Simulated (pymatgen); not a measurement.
# Simulated X-ray powder pattern of AsNH₆O₄

AsNH₆O₄ in the tetragonal space group I4̄2d, with a = 7.702 Å and c = 7.715 Å. What is shown is a simulation from the crystal structure: Cu Kα radiation (1.5418 Å), from 1° to 40°, kinematic theory, the atoms at rest. Lines under 0.5 % of the strongest are left out.

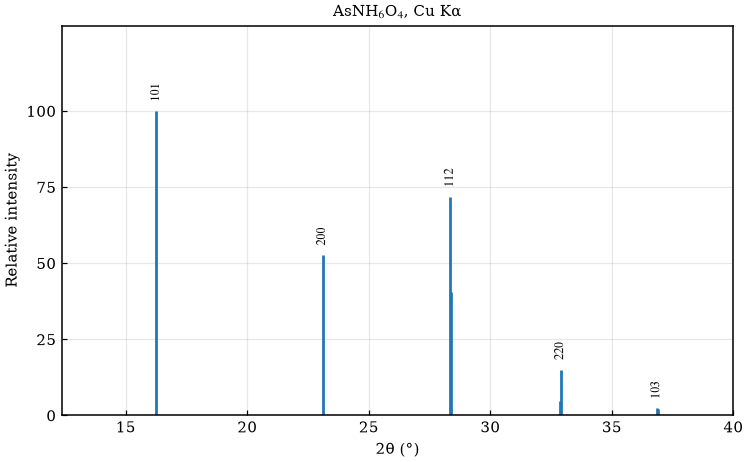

The highest line, (101), stands at 2θ = 16.26° (d = 5.451 Å). The next strongest, (112) at 28.35°, reaches 72 % of it. Four lines reach a fifth of the strongest: (101), (200), (112) and (211). No line with an odd h + k + l appears, since the cell is body-centred.

```
2θ (°)  d (Å)  hkl  planes  relative intensity
 16.26  5.451  101       8                 100
 23.10  3.851  200       4                  53
 28.35  3.148  112       8                  72
 28.38  3.145  211      16                  40
 32.86  2.725  202       8                   5
 32.89  2.723  220       4                  15
 36.85  2.439  103       8                   2
 36.90  2.436  301       8                 0.6
 36.91  2.436  310       8                   2
```

The run (pymatgen, X-ray powder pattern, AsH6NO4) took 1.2 s on 1 thread of Arm Neoverse V2, shared host.
